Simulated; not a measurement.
# SiO$_{2}$: what the fields show

Input file:

```
crystal:
  lattice:
    - [-2.4732446449, 2.4732446449, 3.6563572106]
    - [2.4732446449, -2.4732446449, 3.6563572106]
    - [2.4732446449, 2.4732446449, -3.6563572106]
  atoms:
    - { symbol: Si, position: [0.0075136236, 0.0075136236, 0.0] }
    - { symbol: Si, position: [0.7424863764, 0.2424863764, 0.5] }
    - { symbol: O, position: [0.9428419343, 0.625, 0.8178419343] }
    - { symbol: O, position: [0.375, 0.2534910093, 0.3784910093] }
    - { symbol: O, position: [0.8071580657, 0.125, 0.1821580657] }
    - { symbol: O, position: [0.875, -0.0034910093, 0.6215089907] }
basis:
  ecutwfc: 500
kpoints:
  mp_grid: { grid: [6, 6, 6] }
hamiltonian:
  xc: r2scan
scf:
  occupations: { method: gaussian, width: 0.05 }
output:
  forces: true
  stress: true
  eigenvalues: true
  write_density: true
  write_potential: true
  elf: true
  volumetric_format: npy
```

Run with:

```sh
dft run input.yaml --threads 2 --pin off --max-ram 5120MiB --backend cpu --events-out ev --progress --plain --runs-dir out
```

Below, planes, directions and counts refer to the conventional cell (a = 4.95 Å, b = 4.95 Å, c = 7.31 Å, α = 90.00°, β = 90.00°, γ = 90.00°).

Space group I2₁2₁2₁; not relaxed (largest force 1.8 eV/Å).

These are results of DFT r2SCAN, scalar-relativistic, plane waves, PAW, not measurements.

Core electrons are frozen (PAW), and the valence fields are smoothed inside the atomic spheres.

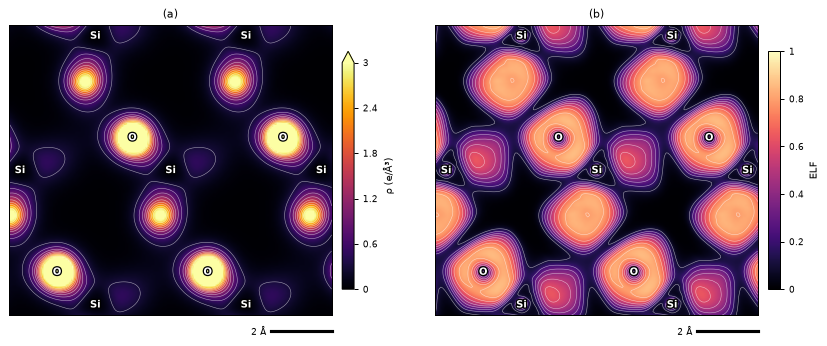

Figure 1. (a) valence electron density; (b) ELF on the (011̄) plane of the conventional cell.

Q: What does the map show?

A: The plane passes through Si and O nuclei.
Atoms just off the plane (O, 0.5 Å away) can leave unmarked features too.
Si–O (1.63 Å): the density is about 1.2 e/Å³ at the midpoint; the ELF peaks at about 0.85 between the atoms, as expected for a shared but strongly polarised pair.
Between the atoms the lowest density in this plane is 0.004 e/Å³.
The ELF also peaks beside O, away from the bonds: lone-pair regions.

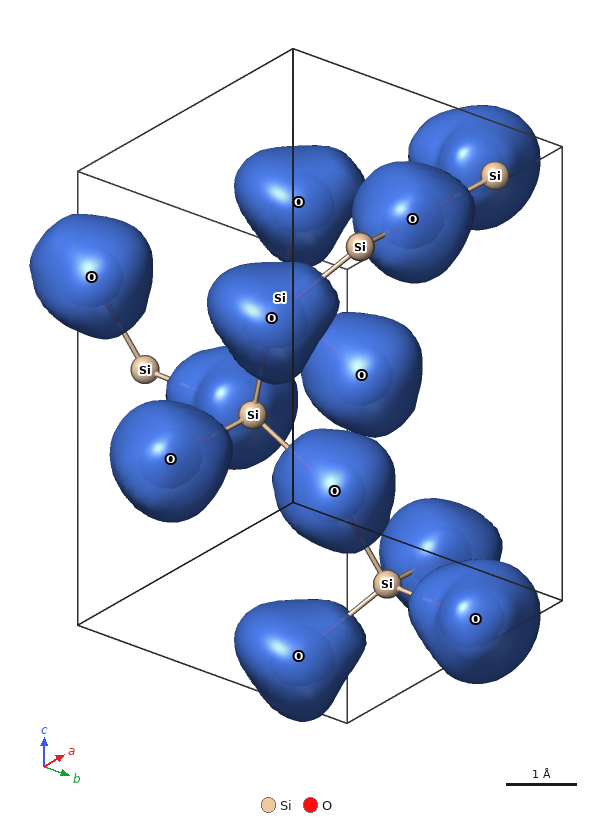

Figure 2. Isosurface of the electron localisation function at 0.75 (blue), seen at an oblique angle. Only the valence region is drawn (cores and ρ < 0.01 e/Å³ removed). Sticks mark near contacts.

Q: Where are the electrons localised?

A: The ELF exceeds this value in eight regions on O in which the atom's valence shell and bonds are merged, counted in one cell of 12 atoms. Regions shared between cells count once. Along the contacts the grid gives the following. Si–O (1.61 Å): the ELF peaks at about 0.85 between the atoms (a short, strongly polar bond).

Q: Metal or insulator at this level of theory?

A: It is gapped, with a Kohn–Sham gap of 5.9 eV on the k-point mesh, an upper bound to the gap of this method.

The r2SCAN single point behind this (6 atoms in its input) needed 12 s of wall time on 2 threads of AMD EPYC 7R43 (Zen 3), with a peak memory of 0.65 GiB. The host was shared, and the program was a development build.
